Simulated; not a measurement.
Al3GaN4: geometry relaxation (part 1 of 2)

System: Al3GaN4 (8 atoms in the cell).
Method: DFT, r2SCAN, plane waves, PAW, no spin polarisation.

The structure derives from a Materials Project entry. The geometry comes from this level: PBE. Figures and captions count atoms from 1; the log counts them from 0 in places.

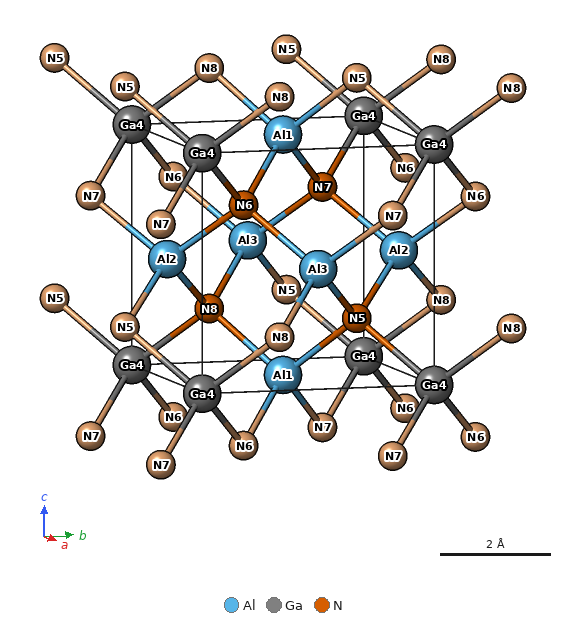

*The input geometry (ball-and-stick view of the cell of the calculation, seen slightly off an axis; neighbours outside the cell are drawn fainter; atoms are numbered from 1 in the order of the input). An atom can appear more than once, as a periodic image.*

Summary:

```json
{"quantity": "outcome", "value": "converged"}
{"quantity": "space group (tolerance 0.01 Å)", "value": "P-43m (215)"}
{"quantity": "electrons treated", "value": "42"}
{"quantity": "free energy", "value": "−6961.6845 eV"}
{"quantity": "Fermi energy", "value": "9.419 eV"}
{"quantity": "pressure", "value": "0.00 GPa"}
{"quantity": "final volume", "value": "85.26 Å³"}
{"quantity": "largest force (length of the vector) at the end", "value": "under 0.001 eV/Å"}
{"quantity": "final cell", "value": "a = 4.401 Å, b = 4.401 Å, c = 4.401 Å, α = 90.00°, β = 90.00°, γ = 90.00°"}
{"quantity": "hardware", "value": "4 threads of Arm Neoverse V1, 24 GiB of memory available, shared host"}
{"quantity": "wall time", "value": "15 s (CPU time 54 s)"}
{"quantity": "peak memory", "value": "0.55 GiB"}
```

Input:
```yaml
crystal:
  lattice:
    - [4.4386454624, 0.0, 0.0]
    - [0.0, 4.4386454624, 0.0]
    - [0.0, 0.0, 4.4386454624]
  atoms:
    - { symbol: Al, position: [0.5, 0.5, 0.0] }
    - { symbol: Al, position: [0.5, 0.0, 0.5] }
    - { symbol: Al, position: [0.0, 0.5, 0.5] }
    - { symbol: Ga, position: [0.0, 0.0, 0.0] }
    - { symbol: "N", position: [0.7440501722, 0.7440501722, 0.2559498278] }
    - { symbol: "N", position: [0.7440501722, 0.2559498278, 0.7440501722] }
    - { symbol: "N", position: [0.2559498278, 0.7440501722, 0.7440501722] }
    - { symbol: "N", position: [0.2559498278, 0.2559498278, 0.2559498278] }
kpoints:
  mp_grid: { grid: [6, 6, 6] }
hamiltonian:
  xc: r2scan
scf:
  occupations: { method: fermi_dirac, width: 0.02 }
relax:
  f_tol: 0.005
  cell: {}
```

Command:
```bash
dft run input.yaml --threads 4 --pin off --max-ram 5529MiB --backend cpu --events-out ev --progress --plain --runs-dir out
```

Output:
```
Engine: dft, aarch64-unknown-linux-gnu
Pseudopotentials: kind: paw
Pseudopotential: Al, paw, valence charge 3, recommended cutoff 500 eV (meta_gga), Al.paw
Pseudopotential: Ga, paw, valence charge 13, recommended cutoff 500 eV (meta_gga), Ga.paw
Pseudopotential: N, paw, valence charge 5, recommended cutoff 500 eV (meta_gga), N.paw
Functional definition: r2SCAN
  parameter k0 = 0.174
  parameter k1 = 0.065
  parameter a1 = 4.9479
  exchange = r2scan_x(k0 = k0, k1 = k1, a1 = a1)
  correlation = r2scan_c
Crystal: 8 atoms, lattice volume = 87.448 Å³
Basis set: ecut = 500 eV, 2205 PW (Γ), exchange–correlation on 144×144×144 points (64 copies of the dense FFT grid, shifted against one another)
Bands: 29, of which v1, the nominal top of the filled ones, is band 21 counted from 1 (20 counted from 0)
Symmetry: 24 space group operations
Space group: P-43m (ITA 215), of the structure as read, at distance tolerance 4.4e-5 Å
k-points: 20 of 216 (time reversal used)
Non-local potential: Al, projectors of the file, l = 0: 2, l = 1: 2, l = 2: 1
Non-local potential: Ga, projectors of the file, l = 0: 2, l = 1: 2, l = 2: 3, l = 3: 1
Non-local potential: N, projectors of the file, l = 0: 2, l = 1: 2, l = 2: 1
PAW form: soft (Blöchl's): semilocal exchange-correlation on the pseudo side does not see the compensation charge
PAW frozen core: Al, regenerated for the run's functional (the file was generated under x = pbe(κ = 0.804, μ = 0.2195149727645171), c = pbe(β = 0.06672455060314922))
PAW frozen core: Ga, regenerated for the run's functional (the file was generated under x = pbe(κ = 0.804, μ = 0.2195149727645171), c = pbe(β = 0.06672455060314922))
PAW frozen core: N, regenerated for the run's functional (the file was generated under x = pbe(κ = 0.804, μ = 0.2195149727645171), c = pbe(β = 0.06672455060314922))
PAW one-centre angular grid: Al, 302 points (default); XC on 160 Gauss nodes
PAW one-centre angular grid: Ga, 590 points (default); XC on 160 Gauss nodes
PAW one-centre angular grid: N, 302 points (default); XC on 160 Gauss nodes
Initial density: superposition of atomic densities (neutral atoms: chi_scale 0, normalization atom), corrected by the library's trained network
Initial wavefunctions: pseudopotential atomic-orbital guess
Functional: x = r2scan, c = r2scan; τ floored in thin density (d = 2e-4 eV/Å³)
SCF iter   1: F=—  HF=-6961.417604 eV  |F-HF|=—  |Δ(HF+E_count)|=         —  Δρ=8.27e-3  dr2=4.61e-2  dr2_τ=5.22e-1  ethr=1.77e-3  ⟨swp⟩=7.8  Hψ=3013  notcnv=0
preconditioner: auto → Resta (q_TF=auto, 2.414 Å⁻¹)  ε∞=3.7  [insulator: Δε(μ)=3.800 eV  Ē_g=15.674 eV  σ=0.020 eV  W_gap=1.00  n_scr=18 (ndim 8)  ℏωp=25.7 eV  f_vac=0.000  D(μ)=0.00/eV (n_scr^D=0)  ε∞_Penn≈3.7]
SCF iter   2: F=—  HF=-6961.651953 eV  |F-HF|=—  |Δ(HF+E_count)|=   2.34e-1  Δρ=5.08e-3  dr2=1.79e-2  dr2_τ=3.58e-4  ethr=1.10e-4  ⟨swp⟩=3.0  Hψ=1338  notcnv=0  defer=71
SCF iter   3: F=—  HF=-6961.649961 eV  |F-HF|=—  |Δ(HF+E_count)|=   1.99e-3  Δρ=2.49e-3  dr2=2.59e-3  dr2_τ=2.77e-4  ethr=4.27e-5  ⟨swp⟩=2.0  Hψ=954  notcnv=0  defer=51
automatic band count: iteration 3 solves 28 bands in place of 29: the levels show a gap, and the empty bands left out lie too high to hold charge; the band table lists the bands solved (type scf.n_extra_bands for more)
SCF iter   4: F=—  HF=-6961.649080 eV  |F-HF|=—  |Δ(HF+E_count)|=   8.81e-4  Δρ=3.86e-4  dr2=8.12e-5  dr2_τ=3.61e-5  ethr=6.17e-6  ⟨swp⟩=2.0  Hψ=1003  notcnv=0  defer=51
SCF iter   5: F=—  HF=-6961.649095 eV  |F-HF|=—  |Δ(HF+E_count)|=   1.48e-5  Δρ=1.25e-4  dr2=1.25e-5  dr2_τ=5.35e-7  ethr=1.93e-7  ⟨swp⟩=3.0  Hψ=975  notcnv=0  defer=51
SCF iter   6: F=—  HF=-6961.649098 eV  |F-HF|=—  |Δ(HF+E_count)|=   3.14e-6  Δρ=4.37e-5  dr2=1.43e-6  dr2_τ=8.56e-8  ethr=2.98e-8  ⟨swp⟩=2.0  Hψ=871  notcnv=0  defer=51
SCF iter   7: F=-6961.649098 eV  HF=-6961.649098 eV  |F-HF|=9.03e-9  |Δ(HF+E_count)|=   9.54e-8  Δρ=5.57e-6  dr2=2.47e-8  dr2_τ=2.39e-9  ethr=2.38e-10  ⟨swp⟩=3.0  Hψ=2017  notcnv=0
SCF 1 converged in 7 iterations: F = -6961.649098 eV  dr2 = 2.47e-8
  greatest PAW one-centre occupation: 0.995 electrons in one spin orbital (limit 2), on the Ga atom at site 3 (counted from 0), in its partial waves of l = 2
relax step   1: F+E_penalty+E_count = -6961.64909774 eV  Δ(F+E_penalty+E_count) = +0.000e0 eV  max|allowed force component| = 4.540e-2 eV/Å  Δτ_max = 0.0000 Å  P = -4.999 GPa  Ω = 87.448 Å³  (7 SCF iters, dr2 threshold 1.00e-7 eV, accepted)
Crystal: 8 atoms, lattice volume = 86.206 Å³
Basis set: ecut = 500 eV, 2109 PW (Γ), exchange–correlation on 144×144×144 points (64 copies of the dense FFT grid, shifted against one another)
Initial density: handed on by an earlier stage of this run
Initial wavefunctions: those handed on with the density
iter 1 solved again at ethr=1.80e-5 eV; its pass at ethr=3.10e-3 eV (dr2=7.54e-3 eV) is discarded
SCF iter   1: F=—  HF=-6961.676605 eV  |F-HF|=—  |Δ(HF+E_count)|=         —  Δρ=2.81e-3  dr2=7.73e-3  dr2_τ=5.19e-3  ethr=1.80e-5  ⟨swp⟩=1.6  Hψ=2669  notcnv=0
automatic band count: iteration 1 solves 28 bands in place of 29: the levels show a gap, and the empty bands left out lie too high to hold charge; the band table lists the bands solved (type scf.n_extra_bands for more)
preconditioner: auto → Resta (q_TF=auto, 2.420 Å⁻¹)  ε∞=3.9  [insulator: Δε(μ)=4.001 eV  Ē_g=15.344 eV  σ=0.020 eV  W_gap=1.00  n_scr=18 (ndim 8)  ℏωp=25.9 eV  f_vac=0.000  D(μ)=0.00/eV (n_scr^D=0)  ε∞_Penn≈3.9]
SCF iter   2: F=—  HF=-6961.678222 eV  |F-HF|=—  |Δ(HF+E_count)|=   1.62e-3  Δρ=8.09e-4  dr2=6.98e-4  dr2_τ=1.35e-4  ethr=1.80e-5  ⟨swp⟩=2.6  Hψ=1099  notcnv=0
SCF iter   3: F=—  HF=-6961.678219 eV  |F-HF|=—  |Δ(HF+E_count)|=   2.38e-6  Δρ=3.62e-4  dr2=8.19e-5  dr2_τ=3.38e-6  ethr=1.66e-6  ⟨swp⟩=2.0  Hψ=765  notcnv=0
SCF iter   4: F=—  HF=-6961.678232 eV  |F-HF|=—  |Δ(HF+E_count)|=   1.22e-5  Δρ=9.65e-5  dr2=7.00e-6  dr2_τ=2.87e-7  ethr=1.95e-7  ⟨swp⟩=2.7  Hψ=991  notcnv=0
SCF iter   5: F=-6961.678227 eV  HF=-6961.678227 eV  |F-HF|=9.87e-9  |Δ(HF+E_count)|=   4.86e-6  Δρ=2.61e-5  dr2=5.66e-7  dr2_τ=1.99e-8  ethr=1.90e-9  ⟨swp⟩=4.0  Hψ=1901  notcnv=0
SCF 2 converged in 5 iterations: F = -6961.678227 eV  dr2 = 5.66e-7
relax step   2: F+E_penalty+E_count = -6961.67822686 eV  Δ(F+E_penalty+E_count) = -2.913e-2 eV  max|allowed force component| = 7.383e-3 eV/Å  Δτ_max = 0.0027 Å  P = -2.245 GPa  Ω = 86.206 Å³  energy of the carried Pulay correction = +4.145e-4 eV  (5 SCF iters, dr2 threshold 8.00e-7 eV, accepted)
Crystal: 8 atoms, lattice volume = 85.221 Å³
iter 1 solved again at ethr=1.16e-5 eV; its pass at ethr=3.10e-3 eV (dr2=4.88e-3 eV) is discarded
SCF iter   1: F=—  HF=-6961.684279 eV  |F-HF|=—  |Δ(HF+E_count)|=         —  Δρ=2.27e-3  dr2=4.99e-3  dr2_τ=2.98e-3  ethr=1.16e-5  ⟨swp⟩=1.4  Hψ=2685  notcnv=0
automatic band count: iteration 1 solves 28 bands in place of 29: the levels show a gap, and the empty bands left out lie too high to hold charge; the band table lists the bands solved (type scf.n_extra_bands for more)
preconditioner: auto → Resta (q_TF=auto, 2.425 Å⁻¹)  ε∞=3.9  [insulator: Δε(μ)=4.034 eV  Ē_g=15.427 eV  σ=0.020 eV  W_gap=1.00  n_scr=18 (ndim 8)  ℏωp=26.1 eV  f_vac=0.000  D(μ)=0.00/eV (n_scr^D=0)  ε∞_Penn≈3.9]
SCF iter   2: F=—  HF=-6961.685283 eV  |F-HF|=—  |Δ(HF+E_count)|=   1.00e-3  Δρ=6.70e-4  dr2=4.71e-4  dr2_τ=8.59e-5  ethr=1.16e-5  ⟨swp⟩=2.5  Hψ=1064  notcnv=0
SCF iter   3: F=—  HF=-6961.685280 eV  |F-HF|=—  |Δ(HF+E_count)|=   2.80e-6  Δρ=2.94e-4  dr2=5.39e-5  dr2_τ=2.26e-6  ethr=1.12e-6  ⟨swp⟩=2.0  Hψ=762  notcnv=0
SCF iter   4: F=—  HF=-6961.685287 eV  |F-HF|=—  |Δ(HF+E_count)|=   7.33e-6  Δρ=6.95e-5  dr2=3.49e-6  dr2_τ=1.30e-7  ethr=1.28e-7  ⟨swp⟩=2.9  Hψ=1045  notcnv=0
SCF iter   5: F=-6961.685285 eV  HF=-6961.685285 eV  |F-HF|=9.43e-8  |Δ(HF+E_count)|=   2.07e-6  Δρ=2.09e-5  dr2=3.48e-7  dr2_τ=1.32e-8  ethr=1.90e-9  ⟨swp⟩=4.0  Hψ=1900  notcnv=0
SCF 3 converged in 5 iterations: F = -6961.685285 eV  dr2 = 3.48e-7
relax step   3: F+E_penalty+E_count = -6961.68528496 eV  Δ(F+E_penalty+E_count) = -7.058e-3 eV  max|allowed force component| = 3.116e-3 eV/Å  Δτ_max = 0.0007 Å  P = +0.083 GPa  Ω = 85.221 Å³  energy of the carried Pulay correction = +7.473e-4 eV  (5 SCF iters, dr2 threshold 8.00e-7 eV, accepted)
Crystal: 8 atoms, lattice volume = 85.256 Å³
iter 1 solved again at ethr=1.61e-8 eV; its pass at ethr=3.10e-3 eV (dr2=6.74e-6 eV) is discarded
SCF iter   1: F=—  HF=-6961.685283 eV  |F-HF|=—  |Δ(HF+E_count)|=         —  Δρ=8.93e-5  dr2=6.93e-6  dr2_τ=7.54e-6  ethr=1.61e-8  ⟨swp⟩=1.3  Hψ=2511  notcnv=0
automatic band count: iteration 1 solves 28 bands in place of 29: the levels show a gap, and the empty bands left out lie too high to hold charge; the band table lists the bands solved (type scf.n_extra_bands for more)
preconditioner: auto → Resta (q_TF=auto, 2.425 Å⁻¹)  ε∞=3.9  [insulator: Δε(μ)=4.005 eV  Ē_g=15.407 eV  σ=0.020 eV  W_gap=1.00  n_scr=18 (ndim 8)  ℏωp=26.1 eV  f_vac=0.000  D(μ)=0.00/eV (n_scr^D=0)  ε∞_Penn≈3.9]
SCF iter   2: F=—  HF=-6961.685284 eV  |F-HF|=—  |Δ(HF+E_count)|=   1.20e-6  Δρ=2.39e-5  dr2=5.15e-7  dr2_τ=1.25e-7  ethr=1.61e-8  ⟨swp⟩=2.0  Hψ=838  notcnv=0
SCF iter   3: F=—  HF=-6961.685284 eV  |F-HF|=—  |Δ(HF+E_count)|=   8.48e-8  Δρ=8.06e-6  dr2=3.23e-8  dr2_τ=2.04e-9  ethr=1.23e-9  ⟨swp⟩=2.0  Hψ=795  notcnv=0
SCF iter   4: F=-6961.685284 eV  HF=-6961.685284 eV  |F-HF|=4.88e-9  |Δ(HF+E_count)|=   2.12e-9  Δρ=2.26e-6  dr2=2.37e-9  dr2_τ=1.06e-10  ethr=4.15e-11  ⟨swp⟩=4.0  Hψ=1876  notcnv=0
SCF 4 converged in 4 iterations: F = -6961.685284 eV  dr2 = 2.37e-9
relax step   4: F+E_penalty+E_count = -6961.68528423 eV  Δ(F+E_penalty+E_count) = +7.338e-7 eV  max|allowed force component| = 2.705e-4 eV/Å  Δτ_max = 0.0002 Å  P = -0.003 GPa  Ω = 85.256 Å³  energy of the carried Pulay correction = +7.354e-4 eV  (4 SCF iters, dr2 threshold 1.74e-8 eV, accepted)
Initial wavefunctions: pseudopotential atomic-orbital guess (no wavefunctions were taken with the density)
iter 1 solved again at ethr=4.60e-8 eV; its pass at ethr=3.10e-3 eV (dr2=1.93e-5 eV) is discarded
SCF iter   1: F=—  HF=-6961.684534 eV  |F-HF|=—  |Δ(HF+E_count)|=         —  Δρ=4.88e-5  dr2=3.25e-7  dr2_τ=5.46e-7  ethr=4.60e-8  ⟨swp⟩=3.1  Hψ=4534  notcnv=0
preconditioner: auto → Resta (q_TF=auto, 2.425 Å⁻¹)  ε∞=3.7  [insulator: Δε(μ)=4.007 eV  Ē_g=15.781 eV  σ=0.020 eV  W_gap=1.00  n_scr=18 (ndim 8)  ℏωp=26.1 eV  f_vac=0.000  D(μ)=0.00/eV (n_scr^D=0)  ε∞_Penn≈3.7]
SCF iter   2: F=—  HF=-6961.684535 eV  |F-HF|=—  |Δ(HF+E_count)|=   1.32e-6  Δρ=2.77e-5  dr2=1.49e-7  dr2_τ=5.12e-8  ethr=7.74e-10  ⟨swp⟩=2.8  Hψ=1069  notcnv=0
SCF iter   3: F=—  HF=-6961.684535 eV  |F-HF|=—  |Δ(HF+E_count)|=   1.45e-7  Δρ=3.78e-6  dr2=3.48e-9  dr2_τ=1.62e-9  ethr=3.54e-10  ⟨swp⟩=2.0  Hψ=967  notcnv=0
SCF iter   4: F=—  HF=-6961.684535 eV  |F-HF|=—  |Δ(HF+E_count)|=   7.69e-9  Δρ=1.05e-6  dr2=4.36e-10  dr2_τ=6.37e-11  ethr=8.28e-12  ⟨swp⟩=2.0  Hψ=1000  notcnv=0
SCF iter   5: F=-6961.684535 eV  HF=-6961.684535 eV  |F-HF|=6.73e-11  |Δ(HF+E_count)|=  3.37e-10  Δρ=2.32e-7  dr2=1.45e-11  dr2_τ=2.29e-12  ethr=1.00e-12  ⟨swp⟩=4.0  Hψ=1913  notcnv=0
SCF 5 converged in 5 iterations: F = -6961.684535 eV  dr2 = 1.45e-11
relax step   5: F+E_penalty+E_count = -6961.68453499 eV  Δ(F+E_penalty+E_count) = +7.492e-4 eV  max|allowed force component| = 2.787e-4 eV/Å  Δτ_max = 0.0000 Å  P = -0.000 GPa  Ω = 85.256 Å³  stress off target by 8.34e-5 GPa  SCF on the basis re-selected at this cell (its energy is not comparable with the rows above)  (5 SCF iters)
```
